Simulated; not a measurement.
# AlH3O (triplet): one geometry, many settings at distance Al1–H4 along a hydrogen transfer = 1.919 Å

What do other methods and options give for AlH3O (triplet) at this geometry, and how long do they take?

Computed with an electronic-structure code, Gaussian basis. Level: the settings change from run to run.

13 further runs of the same task are left out: 9 for a known fault of the program, 1 for a mislabelled method, 3 that didn't finish.

## Step 1: The system

The geometry derives from fragments relaxed apart (PBE0/def2-TZVP) and kept rigid, so it is no stationary point. A hydrogen atom is moved between rigid fragments.

5 atoms, charge 0, spin multiplicity 3.

Atoms are counted from 1 here; the program's logs count them from 0.

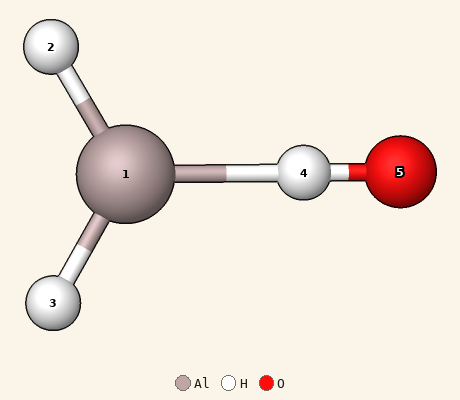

The geometry (aluminium light grey, hydrogen white, oxygen red); atoms are numbered from 1 in the order of the file.

## Step 2: CISD/6-31G

in.yaml

```yaml
crystal:
  periodic: [false, false, false]
  atoms:
    - {symbol: Al, position_ang: [-1.038458, 0.000000, 0.000000]}
    - {symbol: H, position_ang: [-1.831382, 1.373384, 0.000000]}
    - {symbol: H, position_ang: [-1.831382, -1.373384, 0.000000]}
    - {symbol: H, position_ang: [0.880542, 0.000000, 0.000000]}
    - {symbol: O, position_ang: [1.926542, 0.000000, 0.000000]}
basis:
  gaussian: {orbitals: 6-31G}
magnetization: {spin_polarized: false, initial_magnetization: 2}
hamiltonian: {pseudopotentials: {relativity: none}}
correlation: {active_space: {ras: {orbitals: [5, 2, 15], electrons: 12, max_holes: 2, max_particles: 2}, fixed_orbitals: true}}
scf: {lower_state_search: light}
```

Launch:

```sh
> dft run in.yaml --threads 1 --pin off --events-out ev --progress --plain --max-ram 2393MiB
```

Output:

```text
Functional definition: HF
  name "HF"
  cite "Fock, Z. Phys. 61, 126 (1930) doi:10.1007/BF01340294"
  parent pbe
  exchange = exact_x
  correlation = 0
309 factors; integrals over basis functions are off by at most 2.5e-4 eV
mean field evaluation 1: about -8647.2631 eV, gradient 4.9e1 eV
mean field evaluation 2: about -8647.2667 eV, gradient 4.9e1 eV
mean field evaluation 4: about -8661.2471 eV, gradient 1.2e1 eV
mean field evaluation 8: about -8662.0545 eV, gradient 5.2e-1 eV
mean field evaluation 16: about -8662.0551 eV, gradient 1.7e-6 eV
mean field evaluation 32: about -8662.0626 eV, gradient 5.2e-3 eV
mean field evaluation 64: about -8658.6542 eV, gradient 6.0e-5 eV
mean field evaluation 96: about -8662.0621 eV, gradient 2.5e-2 eV
mean field evaluation 128: about -8656.5194 eV, gradient 6.2e0 eV
mean field evaluation 160: about -8662.0038 eV, gradient 4.2e0 eV
mean field evaluation 192: about -8662.0626 eV, gradient 9.6e-6 eV
mean field -8662.06263213 eV, -318.3249303739 hartree, gradient 2.8e-9 eV, S^2 2.000000; 13 other end points of the search recorded, 0 dependent functions left out
reference -8662.06263213 eV, -318.3249303739 hartree; 13, 11 occupied and 15, 17 virtual orbitals, 309 factors
state -8665.97160284 eV, -318.4685823977 hartree
Total energy: -8665.97160284 eV, -318.4685823977 hartree
```

It took 0.81 s on 1 thread of AMD EPYC 9R45, shared host.

From the report: 14,360 determinants.

## Step 3: HF/6-31G

Changes to in.yaml since step 2:

```diff
@@ -11,4 +11,4 @@
 magnetization: {spin_polarized: false, initial_magnetization: 2}
-hamiltonian: {pseudopotentials: {relativity: none}}
-correlation: {active_space: {ras: {orbitals: [5, 2, 15], electrons: 12, max_holes: 2, max_particles: 2}, fixed_orbitals: true}}
-scf: {lower_state_search: light}
+hamiltonian: {xc: hf}
+accuracy: high
+output: {forces: true, orbitals: {seedname: orbitals}}
```

Launched as before.

Output:

```text
Functional definition: HF
  name "HF"
  cite "Fock, Z. Phys. 61, 126 (1930) doi:10.1007/BF01340294"
  parent pbe
  exchange = exact_x
  correlation = 0
577 factors; integrals over basis functions are off by at most 3.8e-9 eV
mean field evaluation 1: about -8647.2627 eV, gradient 4.9e1 eV
mean field evaluation 2: about -8647.2666 eV, gradient 4.9e1 eV
mean field evaluation 4: about -8661.2471 eV, gradient 1.2e1 eV
mean field evaluation 8: about -8662.0547 eV, gradient 5.2e-1 eV
mean field evaluation 16: about -8662.0552 eV, gradient 2.4e-8 eV
mean field evaluation 32: about -8662.0627 eV, gradient 5.0e-3 eV
mean field evaluation 64: about -8662.0552 eV, gradient 2.5e-3 eV
mean field evaluation 96: about -8659.8911 eV, gradient 1.5e0 eV
mean field evaluation 128: about -8653.4418 eV, gradient 5.5e0 eV
mean field evaluation 160: about -8661.4190 eV, gradient 7.3e0 eV
mean field -8662.06274454 eV, -318.3249345047 hartree, gradient 1.0e-8 eV, S^2 2.000000; 2 other end points of the search recorded, 0 dependent functions left out
the calculation of the forces begins
reference -8662.06274454 eV, -318.3249345047 hartree; 13, 11 occupied and 15, 17 virtual orbitals, 577 factors
Total energy: -8662.06274454 eV, -318.3249345047 hartree
Atom 0 at    -1.038458     0.000000     0.000000 Å, force    -1.341316    -0.000000     0.000000 eV/Å
Atom 1 at    -1.831382     1.373384     0.000000 Å, force    -0.123699     0.267299    -0.000000 eV/Å
Atom 2 at    -1.831382    -1.373384     0.000000 Å, force    -0.123699    -0.267299    -0.000000 eV/Å
Atom 3 at     0.880542     0.000000     0.000000 Å, force     2.207799     0.000000     0.000000 eV/Å
Atom 4 at     1.926542     0.000000     0.000000 Å, force    -0.619086    -0.000000    -0.000000 eV/Å
Dipole moment:    -0.416762    -0.000000     0.000000 e Å
```

Wall time 0.36 s (1 thread of AMD EPYC 9R45, shared host).

## Step 4: CCSD on ROHF/STO-3G

Changes to in.yaml since step 3:

```diff
@@ -9,6 +9,7 @@
 basis:
-  gaussian: {orbitals: 6-31G}
+  gaussian: {orbitals: STO-3G}
 magnetization: {spin_polarized: false, initial_magnetization: 2}
-hamiltonian: {xc: hf}
+correlation: {method: ccsd, electrons: outside_noble_gas}
 accuracy: high
-output: {forces: true, orbitals: {seedname: orbitals}}
+scf: {lower_state_search: off}
+output: {forces: true}
```

The command is unchanged.

Output:

```text
Functional definition: HF
  name "HF"
  cite "Fock, Z. Phys. 61, 126 (1930) doi:10.1007/BF01340294"
  parent pbe
  exchange = exact_x
  correlation = 0
these checks for a lower state are left out or cut short: starts, cluster_reference, orbital_swaps, neighbouring_geometries, increment
272 factors; integrals over basis functions are off by at most 3.5e-8 eV
mean field evaluation 1: about -8537.4981 eV, gradient 3.3e1 eV
mean field evaluation 2: about -8537.5346 eV, gradient 3.3e1 eV
mean field evaluation 4: about -8554.9631 eV, gradient 1.1e1 eV
mean field evaluation 8: about -8556.2664 eV, gradient 4.1e-1 eV
mean field evaluation 16: about -8556.2630 eV, gradient 6.7e-9 eV
mean field evaluation 32: about -8556.2733 eV, gradient 6.3e-8 eV
mean field -8556.27325130 eV, -314.4372423349 hartree, gradient 6.3e-8 eV, S^2 2.000000; 1 other end points of the search recorded, 0 dependent functions left out
6 core orbitals not correlated: weight in the atoms' cores, before any rotation towards them, 0.999 or more for the frozen orbitals, at most 0.000 for the correlated occupied ones
reference -8556.27325130 eV, -314.4372423349 hartree; 7, 5 occupied and 4, 6 virtual orbitals, 272 factors
second order -1.17593893 eV of doubles, -0.08087064 eV of singles
cycle   1  -1.67352965 eV  change   -4.1e-1 eV  update   5.9e-2
cycle   2  -1.93260084 eV  change   -2.6e-1 eV  update   2.6e-2
cycle   3  -1.93407994 eV  change   -1.5e-3 eV  update   5.8e-3
cycle   4  -1.93574414 eV  change   -1.7e-3 eV  update   2.2e-3
cycle   5  -1.93675405 eV  change   -1.0e-3 eV  update   7.5e-4
cycle   6  -1.93659745 eV  change    1.6e-4 eV  update   2.4e-4
cycle   7  -1.93659187 eV  change    5.6e-6 eV  update   9.0e-5
cycle   8  -1.93665140 eV  change   -6.0e-5 eV  update   3.6e-5
cycle   9  -1.93666154 eV  change   -1.0e-5 eV  update   1.7e-5
cycle  10  -1.93665770 eV  change    3.8e-6 eV  update   8.2e-6
cycle  11  -1.93665486 eV  change    2.8e-6 eV  update   3.9e-6
cycle  12  -1.93665521 eV  change   -3.5e-7 eV  update   1.6e-6
cycle  13  -1.93665649 eV  change   -1.3e-6 eV  update   6.4e-7
cycle  14  -1.93665675 eV  change   -2.6e-7 eV  update   2.1e-7
cycle  15  -1.93665675 eV  change   7.1e-10 eV  update   1.1e-7
cycle  16  -1.93665670 eV  change    5.1e-8 eV  update   5.7e-8
cycle  17  -1.93665665 eV  change    5.5e-8 eV  update   2.6e-8
cycle  18  -1.93665664 eV  change    4.3e-9 eV  update   1.3e-8
cycle  19  -1.93665640 eV  change    2.5e-7 eV  update   6.7e-8
cycle  20  -1.93665626 eV  change    1.3e-7 eV  update   2.6e-8
cycle  21  -1.93665625 eV  change    1.4e-8 eV  update   7.4e-9
cycle  22  -1.93665625 eV  change   -3.7e-9 eV  update   2.7e-9
cycle  23  -1.93665626 eV  change   -2.3e-9 eV  update  9.2e-10
cycle  24  -1.93665626 eV  change  -8.2e-10 eV  update  4.2e-10
the calculation of the forces begins
Total energy: -8558.20990756 eV, -314.5084131396 hartree
Atom 0 at    -1.038458     0.000000     0.000000 Å, force    -1.240949     0.000000     0.000000 eV/Å
Atom 1 at    -1.831382     1.373384     0.000000 Å, force     0.466264    -1.213055    -0.000000 eV/Å
Atom 2 at    -1.831382    -1.373384     0.000000 Å, force     0.466264     1.213055    -0.000000 eV/Å
Atom 3 at     0.880542     0.000000     0.000000 Å, force    -2.663592    -0.000000     0.000000 eV/Å
Atom 4 at     1.926542     0.000000     0.000000 Å, force     2.972014     0.000000    -0.000000 eV/Å
Dipole moment:    -0.103822    -0.000000    -0.000000 e Å
Checks for a lower state left out: starts, cluster_reference, orbital_swaps, neighbouring_geometries, increment
```

It took 0.21 s on 1 thread of AMD EPYC 9R45, shared host.

From the report: correlation -1.9367 eV; T1 0.019; largest double amplitude 0.06.

## Step 5: NEVPT2(2,4)/cc-pVDZ

Changes to in.yaml since step 4:

```diff
@@ -9,7 +9,5 @@
 basis:
-  gaussian: {orbitals: STO-3G}
+  gaussian: {orbitals: cc-pVDZ}
 magnetization: {spin_polarized: false, initial_magnetization: 2}
-correlation: {method: ccsd, electrons: outside_noble_gas}
-accuracy: high
+correlation: {method: sc_nevpt2, electrons: valence, active_space: {window: {electrons: 2, orbitals: 4}}}
 scf: {lower_state_search: off}
-output: {forces: true}
```

Same command.

Output:

```text
Functional definition: HF
  name "HF"
  cite "Fock, Z. Phys. 61, 126 (1930) doi:10.1007/BF01340294"
  parent pbe
  exchange = exact_x
  correlation = 0
these checks for a lower state are left out or cut short: stability, starts, cluster_reference, orbital_swaps, neighbouring_geometries, increment
437 factors; integrals over basis functions are off by at most 1.6e-3 eV
mean field evaluation 1: about -8648.9060 eV, gradient 5.0e1 eV
mean field evaluation 2: about -8648.9246 eV, gradient 5.0e1 eV
mean field evaluation 4: about -8652.7105 eV, gradient 3.4e1 eV
mean field evaluation 8: about -8663.5398 eV, gradient 7.2e0 eV
mean field evaluation 16: about -8663.7780 eV, gradient 1.0e-3 eV
mean field -8663.77795833 eV, -318.3879674492 hartree, gradient 7.9e-7 eV, S^2 2.000000; 0 other end points of the search recorded, 0 dependent functions left out
reference -8663.77795833 eV, -318.3879674492 hartree; 13, 11 occupied and 34, 36 virtual orbitals, 437 factors
state -8663.82487181 eV, -318.3896914874 hartree
state -8663.82487181 eV, -318.3896914874 hartree; corrected -8669.82796587 eV, -318.6103011252 hartree
Total energy: -8669.82796587 eV, -318.6103011252 hartree
Checks for a lower state left out: stability, starts, cluster_reference, orbital_swaps, neighbouring_geometries, increment
```

It took 0.3 s on 1 thread of AMD EPYC 9R45, shared host.

From the report: 8 determinants; active occupations 1.00, 1.00, 0.00, 0.00.

## Step 6: BCCD(T)/STO-3G

Changes to in.yaml since step 5:

```diff
@@ -9,5 +9,6 @@
 basis:
-  gaussian: {orbitals: cc-pVDZ}
+  gaussian: {orbitals: STO-3G}
 magnetization: {spin_polarized: false, initial_magnetization: 2}
-correlation: {method: sc_nevpt2, electrons: valence, active_space: {window: {electrons: 2, orbitals: 4}}}
-scf: {lower_state_search: off}
+hamiltonian: {xc: {name: PBE}}
+correlation: {method: bccd_t, electrons: outside_noble_gas}
+accuracy: high
```

Launched as before.

Output:

```text
Functional definition: PBE
  name "PBE"
  cite "Perdew, Burke & Ernzerhof, Phys. Rev. Lett. 77, 3865 (1996) doi:10.1103/PhysRevLett.77.3865"
  parent pbe
  parameter kappa = 0.804
  parameter beta = 0.06672455060314922
  exchange = pbe_x(kappa = kappa, mu = beta*pi^2/3)
  correlation = pbe_c(beta = beta)
272 factors; integrals over basis functions are off by at most 3.5e-8 eV
mean field evaluation 1: about -8570.5438 eV, gradient 2.1e1 eV
mean field evaluation 2: about -8570.5158 eV, gradient 2.1e1 eV
mean field evaluation 4: about -8553.2432 eV, gradient 3.2e1 eV
mean field evaluation 8: about -8572.4006 eV, gradient 1.2e0 eV
mean field evaluation 16: about -8572.4312 eV, gradient 9.2e-3 eV
mean field evaluation 32: about -8572.4148 eV, gradient 8.2e-2 eV
mean field evaluation 64: about -8572.4241 eV, gradient 4.3e-2 eV
mean field evaluation 96: about -8572.4300 eV, gradient 9.8e-3 eV
mean field evaluation 128: about -8565.8083 eV, gradient 2.1e1 eV
mean field -8572.43120433 eV, -315.0310361567 hartree, gradient 1.5e-8 eV, S^2 2.000000; 10 other end points of the search recorded, 0 dependent functions left out
mean field evaluation 160: about -8556.4799 eV, gradient 2.5e-2 eV
6 core orbitals not correlated: weight in the atoms' cores, before any rotation towards them, 0.999 or more for the frozen orbitals, at most 0.000 for the correlated occupied ones
reference -8555.88055516 eV, -314.4228110179 hartree; 7, 5 occupied and 4, 6 virtual orbitals, 272 factors
second order -1.27664531 eV of doubles, -0.28292281 eV of singles
cycle   1  -1.98874985 eV  change   -4.3e-1 eV  update   5.9e-2
cycle   2  -2.18626675 eV  change   -2.0e-1 eV  update   2.2e-2
cycle   3  -2.20108570 eV  change   -1.5e-2 eV  update   4.1e-3
cycle   4  -2.20304108 eV  change   -2.0e-3 eV  update   1.8e-3
cycle   5  -2.20381296 eV  change   -7.7e-4 eV  update   8.2e-4
cycle   6  -2.20410448 eV  change   -2.9e-4 eV  update   3.8e-4
cycle   7  -2.20414341 eV  change   -3.9e-5 eV  update   1.3e-4
cycle   8  -2.20417939 eV  change   -3.6e-5 eV  update   5.0e-5
cycle   9  -2.20419603 eV  change   -1.7e-5 eV  update   2.0e-5
cycle  10  -2.20419359 eV  change    2.4e-6 eV  update   9.2e-6
cycle  11  -2.20419427 eV  change   -6.8e-7 eV  update   4.2e-6
cycle  12  -2.20419446 eV  change   -1.8e-7 eV  update   1.5e-6
cycle  13  -2.20419488 eV  change   -4.3e-7 eV  update   7.2e-7
cycle  14  -2.20419501 eV  change   -1.2e-7 eV  update   3.3e-7
cycle  15  -2.20419500 eV  change    6.8e-9 eV  update   1.5e-7
cycle  16  -2.20419496 eV  change    4.6e-8 eV  update   7.2e-8
cycle  17  -2.20419496 eV  change   -2.2e-9 eV  update   3.8e-8
cycle  18  -2.20419493 eV  change    2.7e-8 eV  update   2.1e-8
cycle  19  -2.20419494 eV  change   -9.3e-9 eV  update   1.3e-8
cycle  20  -2.20419466 eV  change    2.8e-7 eV  update   6.3e-8
cycle  21  -2.20419454 eV  change    1.2e-7 eV  update   2.3e-8
cycle  22  -2.20419452 eV  change    2.1e-8 eV  update   6.7e-9
cycle  23  -2.20419452 eV  change  -8.4e-10 eV  update   2.5e-9
cycle  24  -2.20419452 eV  change  -9.8e-10 eV  update  8.9e-10
cycle  25  -2.20419452 eV  change  -1.5e-10 eV  update  4.4e-10
perturbative correction -0.01549063 eV, -0.0005692702 hartree
Total energy: -8558.10024031 eV, -314.5043829428 hartree
```

Run time: 6 s. Hardware: 1 thread of AMD EPYC 9R45, shared host.

From the report: correlation -2.2197 eV; largest double amplitude 0.06.

## Step 7: CCSD(T) on ROHF/cc-pVDZ

Changes to in.yaml since step 6:

```diff
@@ -9,6 +9,5 @@
 basis:
-  gaussian: {orbitals: STO-3G}
+  gaussian: {orbitals: cc-pVDZ}
 magnetization: {spin_polarized: false, initial_magnetization: 2}
-hamiltonian: {xc: {name: PBE}}
-correlation: {method: bccd_t, electrons: outside_noble_gas}
-accuracy: high
+correlation: {method: ccsd_t, electrons: all}
+scf: {lower_state_search: full}
```

The command is unchanged.

Output:

```text
Functional definition: HF
  name "HF"
  cite "Fock, Z. Phys. 61, 126 (1930) doi:10.1007/BF01340294"
  parent pbe
  exchange = exact_x
  correlation = 0
437 factors; integrals over basis functions are off by at most 1.6e-3 eV
mean field evaluation 1: about -8648.9060 eV, gradient 5.0e1 eV
mean field evaluation 2: about -8648.9246 eV, gradient 5.0e1 eV
mean field evaluation 4: about -8652.7105 eV, gradient 3.4e1 eV
mean field evaluation 8: about -8663.5398 eV, gradient 7.2e0 eV
mean field evaluation 16: about -8663.7780 eV, gradient 1.0e-3 eV
mean field evaluation 32: about -8663.7135 eV, gradient 2.4e0 eV
mean field evaluation 64: about -8655.9530 eV, gradient 9.2e0 eV
mean field evaluation 96: about -8663.7745 eV, gradient 1.7e-2 eV
mean field evaluation 128: about -8662.6558 eV, gradient 1.4e1 eV
mean field evaluation 160: about -8658.2432 eV, gradient 1.3e0 eV
mean field evaluation 192: about -8661.9823 eV, gradient 8.3e0 eV
mean field evaluation 224: about -8663.7395 eV, gradient 7.2e-1 eV
mean field evaluation 256: about -8663.7404 eV, gradient 6.0e-1 eV
mean field evaluation 288: about -8663.7779 eV, gradient 5.8e-2 eV
mean field evaluation 320: about -8656.5378 eV, gradient 1.6e1 eV
mean field evaluation 352: about -8661.5236 eV, gradient 7.1e-1 eV
mean field evaluation 384: about -8655.9620 eV, gradient 1.7e1 eV
mean field evaluation 416: about -8663.7779 eV, gradient 6.5e-2 eV
mean field evaluation 448: about -8657.6957 eV, gradient 1.6e1 eV
mean field evaluation 480: about -8657.4760 eV, gradient 4.2e0 eV
mean field evaluation 512: about -8657.2936 eV, gradient 2.5e-2 eV
mean field evaluation 544: about -8655.3036 eV, gradient 3.4e0 eV
mean field evaluation 576: about -8659.4270 eV, gradient 2.3e-4 eV
mean field evaluation 608: about -8654.4434 eV, gradient 4.1e0 eV
mean field evaluation 640: about -8653.8126 eV, gradient 1.2e1 eV
mean field evaluation 672: about -8656.5866 eV, gradient 3.0e0 eV
mean field evaluation 704: about -8661.5288 eV, gradient 8.9e-4 eV
mean field evaluation 736: about -8661.4370 eV, gradient 4.9e0 eV
mean field evaluation 768: about -8661.5288 eV, gradient 7.2e-3 eV
mean field -8663.77795833 eV, -318.3879674492 hartree, gradient 7.9e-7 eV, S^2 2.000000; 17 other end points of the search recorded, 0 dependent functions left out
mean field evaluation 800: about -8651.5503 eV, gradient 3.4e1 eV
mean field evaluation 832: about -8663.9943 eV, gradient 9.8e-3 eV
mean field evaluation 864: about -8661.7783 eV, gradient 2.5e-1 eV
mean field evaluation 896: about -8655.8114 eV, gradient 2.1e1 eV
mean field evaluation 928: about -8657.1259 eV, gradient 8.2e0 eV
determinant -8663.77795833 eV, -318.3879674492 hartree, with singles and doubles -8670.90705155 eV, -318.6499567925 hartree
determinant -8663.77083256 eV, -318.3877055818 hartree, with singles and doubles -8670.90041954 eV, -318.6497130706 hartree
determinant -8661.52879704 eV, -318.3053122960 hartree, with singles and doubles -8668.96994467 eV, -318.5787694278 hartree
determinant -8661.50433486 eV, -318.3044133274 hartree, with singles and doubles -8668.94204495 eV, -318.5777441320 hartree
determinant -8663.77795833 eV, -318.3879674492 hartree, with singles and doubles -8670.90738519 eV, -318.6499690537 hartree
determinant -8663.77083256 eV, -318.3877055818 hartree, with singles and doubles -8670.90059903 eV, -318.6497196667 hartree
reference -8663.77795833 eV, -318.3879674492 hartree; 13, 11 occupied and 34, 36 virtual orbitals, 437 factors
second order -6.10071106 eV of doubles, -0.12171296 eV of singles
cycle   1  -7.12942105 eV  change    5.8e-6 eV  update   3.4e-6
perturbative correction -0.11109658 eV, -0.0040827240 hartree
Total energy: -8671.01847597 eV, -318.6540515643 hartree
```

It took 5.5 s on 1 thread of AMD EPYC 9R45, shared host.

From the report: correlation -7.2405 eV; T1 0.014; largest double amplitude 0.05.

[end of part 1 of 2]
